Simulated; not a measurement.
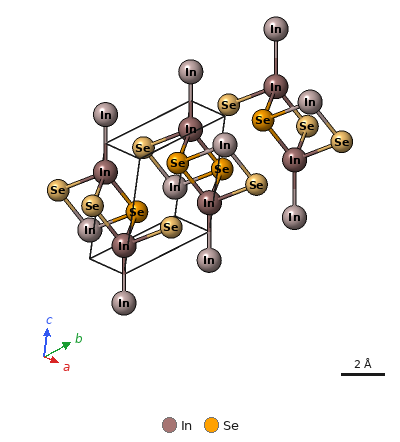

Fig. 1: The input geometry (ball-and-stick view of the cell of the calculation, set on other vectors, repeated 1 × 2 × 1, seen slightly off an axis; neighbours outside the cell are drawn fainter).

## Field-gradient calculation of InSe

InSe (P-1, 4 atoms in the cell), computed with DFT, PBEsol, PAW with the program's default frozen-core files, scalar-relativistic, no spin polarisation.

The structure derives from an entry of the Crystallography Open Database. It belongs to a series of runs on one base structure; here: equal xy, yz and zx shear strains of -3 %, PAW files. Figures and captions count atoms from 1; the log counts them from 0 in places.

The input:
```yaml
crystal:
  lattice:
    - [5.8987276766, -2.1430185402, -0.0571935402]
    - [5.8370776766, 1.9669814598, -0.1188435402]
    - [-1.6642705423, -0.0408636106, 4.3476476418]
  atoms:
    - { symbol: In, position: [0.884, 0.884, 0.005] }
    - { symbol: In, position: [0.116, 0.116, 0.995] }
    - { symbol: Se, position: [0.66, 0.66, 0.642] }
    - { symbol: Se, position: [0.34, 0.34, 0.358] }
kpoints:
  mp_grid: { grid: [7, 7, 6] }
scf:
  occupations: { method: fermi_dirac, width: 0.02 }
hamiltonian:
  xc: pbesol
  pseudopotentials: { kind: paw }
output:
  forces: true
  stress: true
  eigenvalues: true
  efg: { contact_densities: true }
  write_density: true
  write_potential: true
  elf: true
  volumetric_format: npy
```

Run as:
```bash
dft run input.yaml --threads 1 --pin off --max-ram 6144MiB --backend cpu --events-out ev --progress --plain --runs-dir out
```

What the program printed:
```
In: output.efg is read without spin–orbit coupling, which moves field gradients at and beside such atoms by some per cent and up to a factor of two; PAW files take it under magnetization.noncollinear and magnetization.spin_orbit
Engine: dft, x86_64-unknown-linux-gnu
Pseudopotentials: kind: paw
Pseudopotential: In, paw, valence charge 13, recommended cutoff 420 eV (normal), In.paw
Pseudopotential: Se, paw, valence charge 16, recommended cutoff 420 eV (normal), Se.paw
Functional definition: PBEsol
  exchange = pbesol_x
  correlation = pbesol_c
Crystal: 4 atoms, lattice volume = 104.203 Å³
Basis set: ecut = 420 eV, 2035 PW (Γ), exchange–correlation on 90×90×64 points (8 copies of the dense FFT grid, shifted against one another)
Bands: 35, of which v1, the nominal top of the filled ones, is band 29 counted from 1 (28 counted from 0)
Symmetry: 2 space group operations
Space group: P-1 (ITA 2), of the structure as read, at distance tolerance 4.7e-5 Å
k-points: 148 of 294
Non-local potential: In, projectors of the file, l = 0: 2, l = 1: 2, l = 2: 2, l = 3: 2
Non-local potential: Se, projectors of the file, l = 0: 2, l = 1: 2, l = 2: 3, l = 3: 1
PAW form: soft (Blöchl's): semilocal exchange-correlation on the pseudo side does not see the compensation charge
PAW frozen core: In, regenerated for the run's functional, and the local potential with it (the file was generated under x = pbe(κ = 0.804, μ = 0.2195149727645171), c = pbe(β = 0.06672455060314922))
PAW frozen core: Se, regenerated for the run's functional, and the local potential with it (the file was generated under x = pbe(κ = 0.804, μ = 0.2195149727645171), c = pbe(β = 0.06672455060314922))
PAW one-centre angular grid: In, 590 points (default); XC on 64 Gauss nodes
PAW one-centre angular grid: Se, 590 points (default); XC on 64 Gauss nodes
Initial density: superposition of atomic densities (neutral atoms: chi_scale 0, normalization atom), corrected by the library's trained network
Initial wavefunctions: pseudopotential atomic-orbital guess
Functional: x = pbesol(κ = 0.804, μ = 0.12345679012345678), c = pbesol(β = 0.046)
SCF iter   1: F=—  HF=-21900.953325 eV  |F-HF|=—  |Δ(HF+E_count)|=         —  Δρ=3.66e-3  dr2=1.87e-2  ethr=1.77e-3  ⟨swp⟩=7.3  Hψ=22699  notcnv=0
preconditioner: auto → Resta (q_TF=auto, 2.474 Å⁻¹)  ε∞=3.6  [insulator: Δε(μ)=0.993 eV  Ē_g=13.907 eV  σ=0.020 eV  W_gap=1.00  n_scr=32 (ndim 8)  ℏωp=22.4 eV  f_vac=0.014  D(μ)=0.00/eV (n_scr^D=0)  ε∞_Penn≈3.6]
SCF iter   2: F=—  HF=-21900.947006 eV  |F-HF|=—  |Δ(HF+E_count)|=   6.32e-3  Δρ=1.44e-3  dr2=2.55e-3  ethr=3.23e-5  ⟨swp⟩=3.0  Hψ=11255  notcnv=0  defer=233
SCF iter   3: F=—  HF=-21900.946510 eV  |F-HF|=—  |Δ(HF+E_count)|=   4.96e-4  Δρ=4.22e-4  dr2=2.14e-4  ethr=4.39e-6  ⟨swp⟩=2.0  Hψ=8307  notcnv=0  defer=233
SCF iter   4: F=—  HF=-21900.946538 eV  |F-HF|=—  |Δ(HF+E_count)|=   2.80e-5  Δρ=1.48e-4  dr2=2.52e-5  ethr=3.69e-7  ⟨swp⟩=2.0  Hψ=5930  notcnv=0  defer=233
SCF iter   5: F=—  HF=-21900.946545 eV  |F-HF|=—  |Δ(HF+E_count)|=   6.48e-6  Δρ=3.14e-5  dr2=1.25e-6  ethr=4.34e-8  ⟨swp⟩=3.0  Hψ=9243  notcnv=0  defer=233
SCF iter   6: F=-21900.946546 eV  HF=-21900.946546 eV  |F-HF|=1.84e-8  |Δ(HF+E_count)|=   7.21e-7  Δρ=7.94e-6  dr2=8.82e-8  ethr=1.72e-10  ⟨swp⟩=10.3  Hψ=36946  notcnv=0
SCF 1 converged in 6 iterations: F = -21900.946546 eV  dr2 = 8.82e-8
  greatest PAW one-centre occupation: 1.000 electrons in one spin orbital (limit 2), on the Se atom at site 3 (counted from 0), in its partial waves of l = 2
```

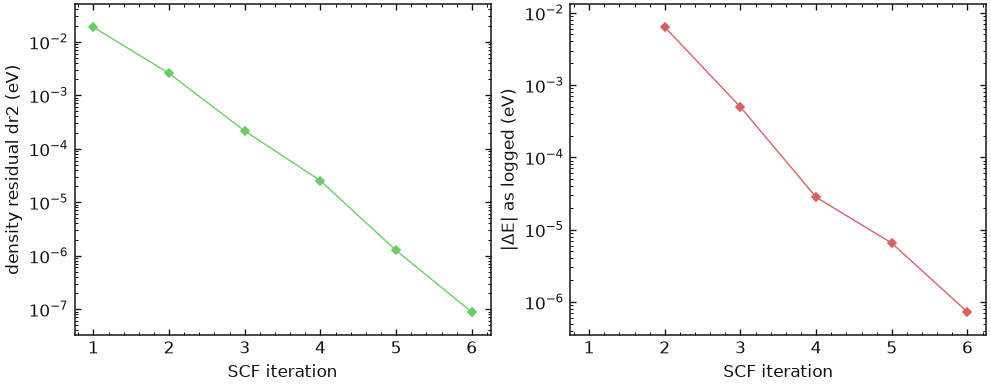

Fig. 2: Convergence of the self-consistent field: density residual dr2 and size of the energy change against the SCF iteration. The residual falls at every step.

```
SCF converged after 6 iterations
Free energy (F): -21900.946546 eV
Harris-Foulkes:  -21900.946546 eV  (|F-HF|=1.84e-8)
Internal energy: -21900.946546 eV  (E = F + TS)
E sigma→0 (E₀):  -21900.946546 eV
Fermi energy:    8.821991 eV
--- Per-component energies (eV) ---
  E_band       = -835.717075
  E_kinetic    = 723.144849
  E_local      = -7320.357401  (includes V_loc(G=0)·N_el)
  E_nonlocal   = -448.366721
  E_hartree    = 3387.559563
  E_xc         = -633.603228
  E_vxc        = -395.885831  (∫ρ·V_xc dr)
  E_paw        = -11903.434929  (= ΣΔE_a)
  E_vpaw       = -169.371876  (= ΣTr[D̂ρ^β])
  E_aug_tail   = -0.001140  (compensation charges beyond the density's cutoff)
  E_ewald      = -5708.376244
  E_core_change = 2.488706  (= ΣΔE_core)
  E_smearing   = -0.000000  (= −TS)
  E_closure    = 0.000000  (closes the sum)
  Σ components = -21900.946546   (vs F -21900.946546, Δ=0.00e0)
--- Forces (eV/Å), atoms counted from 1 ---
  atom   1  In    -0.02474873    -0.03779870     0.66080737
  atom   2  In     0.02474873     0.03779870    -0.66080737
  atom   3  Se    -0.92446923    -0.11322090    -0.17473558
  atom   4  Se     0.92446923     0.11322090     0.17473558
  max |Σ_I F_I| component: 0.00e0 eV/Å
--- Stress (GPa, compression-positive) ---
        2.631336       0.395922       3.734618
        0.395922      -1.859230       0.606153
        3.734618       0.606153      -0.002806
  P = ⅓ Tr σ = 0.2564 GPa (2.564 kbar)
--- PAW observables at the nuclei: V_zz in 10²¹ V/m², potentials from the cell's mean, atoms counted from 1 ---
  atom   1  In V_zz =   -19.699266   η = 0.1310   by run symmetry: allowed
            electrostatic potential = -7937.314406 V   contact ρ = 1131375.087647 e/Å³
  atom   2  In V_zz =   -19.699266   η = 0.1310   by run symmetry: allowed
            electrostatic potential = -7937.314406 V   contact ρ = 1131375.087647 e/Å³
  atom   3  Se V_zz =    +8.636213   η = 0.3823   by run symmetry: allowed
            electrostatic potential = -4711.414977 V   contact ρ = 262403.374031 e/Å³
  atom   4  Se V_zz =    +8.636213   η = 0.3823   by run symmetry: allowed
            electrostatic potential = -4711.414977 V   contact ρ = 262403.374031 e/Å³
--- Band table (eV; the first three rows and the last of 148) ---
  k-point 0: bands = ["-38.8519", "-38.8513", "-38.8394", "-38.8390", "-38.8346", "-38.8342", "-38.8008", "-38.8002", "-38.7988", "-38.7986", "-6.3299", "-6.2665", "-5.9495", "-5.9417", "-5.8849", "-5.8798", "-5.8604", "-5.8076", "-5.7731", "-5.6116", "-5.0877", "-3.0597", "3.7054", "4.2109", "4.2564", "5.4472", "6.1244", "6.5808", "7.2704", "11.1440", "11.8365", "12.6319", "12.8291", "13.5823", "13.8129"]
  k-point 1: bands = ["-38.8519", "-38.8513", "-38.8393", "-38.8390", "-38.8346", "-38.8342", "-38.8008", "-38.8002", "-38.7988", "-38.7986", "-6.3335", "-6.2677", "-5.9503", "-5.9314", "-5.8856", "-5.8830", "-5.8614", "-5.7993", "-5.7725", "-5.6128", "-4.9624", "-3.1985", "3.0812", "3.8515", "4.5516", "5.9834", "6.2176", "7.2845", "7.3401", "10.7458", "10.9561", "12.3103", "12.8265", "13.8475", "14.7562"]
  k-point 2: bands = ["-38.8519", "-38.8512", "-38.8393", "-38.8390", "-38.8345", "-38.8343", "-38.8007", "-38.8004", "-38.7988", "-38.7986", "-6.3377", "-6.2703", "-5.9519", "-5.9167", "-5.8888", "-5.8835", "-5.8644", "-5.7862", "-5.7714", "-5.6143", "-4.6110", "-3.5716", "2.3368", "3.2750", "5.3701", "6.4969", "6.8683", "7.3678", "7.9292", "9.8019", "10.3210", "11.7762", "12.8298", "14.4260", "14.5886"]
  k-point 147: bands = ["-38.8520", "-38.8511", "-38.8393", "-38.8390", "-38.8348", "-38.8341", "-38.8007", "-38.8004", "-38.7986", "-38.7985", "-6.3372", "-6.2233", "-6.0586", "-6.0127", "-5.9049", "-5.8835", "-5.8349", "-5.8058", "-5.7536", "-5.5770", "-3.8694", "-3.6567", "1.9373", "3.5833", "4.9086", "6.1270", "6.3245", "6.9701", "7.3802", "9.7225", "10.5299", "11.8707", "12.3955", "13.5914", "13.6863"]
```

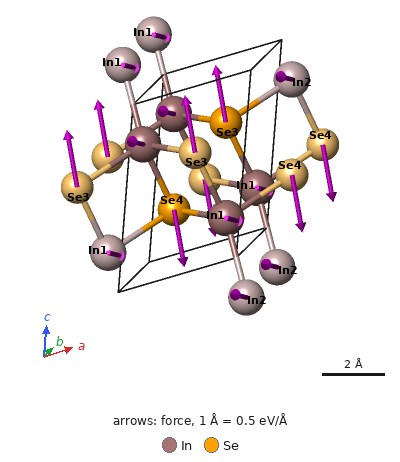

Fig. 3: Forces on the atoms as pink arrows (ball-and-stick view of the cell of the calculation, set on other vectors, seen slightly off an axis; neighbours outside the cell are drawn fainter; atoms are numbered from 1 in the order of the input). The largest act on Se3, Se4 (0.95 eV/Å); In1, In2 (0.66 eV/Å). The geometry is not a stationary point of this energy.

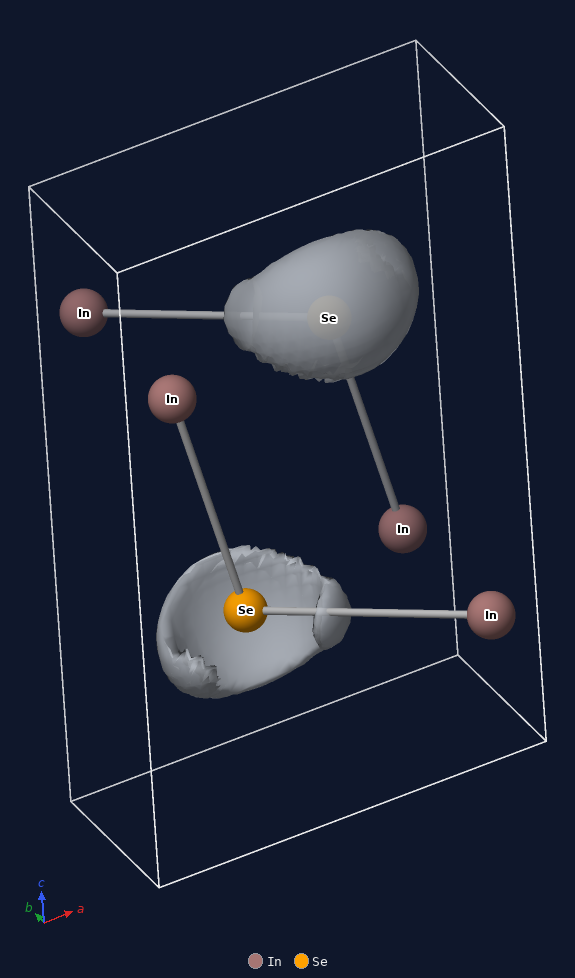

Fig. 4: Isosurface of the electron localisation function at 0.8 (grey), seen slightly off an axis. Only the valence region is drawn (cores and ρ < 0.01 e/Å³ removed). Sticks mark near contacts. The outline is the cell set on symmetry axes. Along the contacts the grid gives the following. In–Se (2.54 Å): the ELF is about 0.50 at the midpoint. In–In (2.74 Å): the ELF is about 0.55 at the midpoint. The fields are those of the smooth PAW valence density.

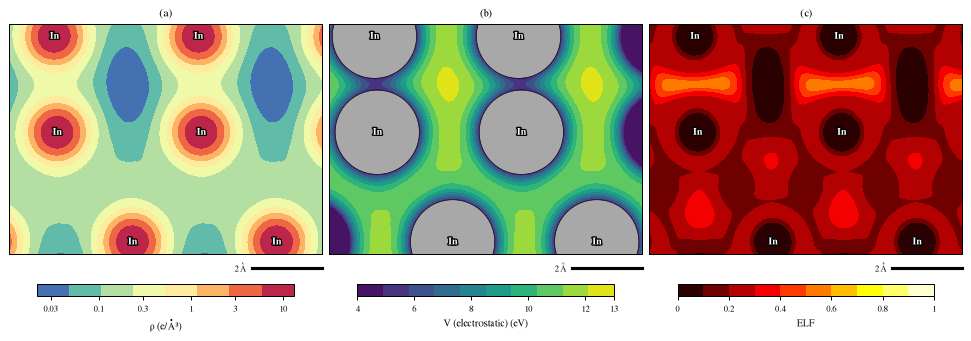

Fig. 5: (a) valence pseudo-density; (b) electrostatic potential (local pseudopotential plus Hartree) felt by an electron; (c) ELF on the (010) plane of the conventional cell. Grey discs, where drawn, cover atomic cores. In–In (2.74 Å): ρ is about 0.36 e/Å³ halfway; the ELF is about 0.55 at the midpoint. Away from the nuclei the density in this plane falls to 0.02 e/Å³ at its lowest. Outside the cores the potential energy rises away from the atoms and is highest about 2.4 Å from the nearest atoms; outside the discs it spans about 8 eV, and its zero is arbitrary.

Results in brief:

| quantity | value |
| --- | --- |
| outcome | converged |
| space group (tolerance 0.01 Å) | P-1 (2) |
| electrons treated | 58 |
| free energy | −21900.9465 eV |
| Fermi energy | 8.822 eV |
| gap on the k-point mesh | 1.01 eV |
| pressure | 0.26 GPa |
| field gradient V_zz (10²¹ V/m²) | In −19.70, In −19.70, Se 8.64, Se 8.64 |
| largest force (length of the vector) | 0.948 eV/Å |
| hardware | 1 thread of Intel Xeon (Sapphire Rapids), 64 GiB of memory available, shared host |
| wall time | 26 s |
| peak memory | 0.74 GiB |

Notes:

The program warns: the field gradients leave out spin–orbit coupling.
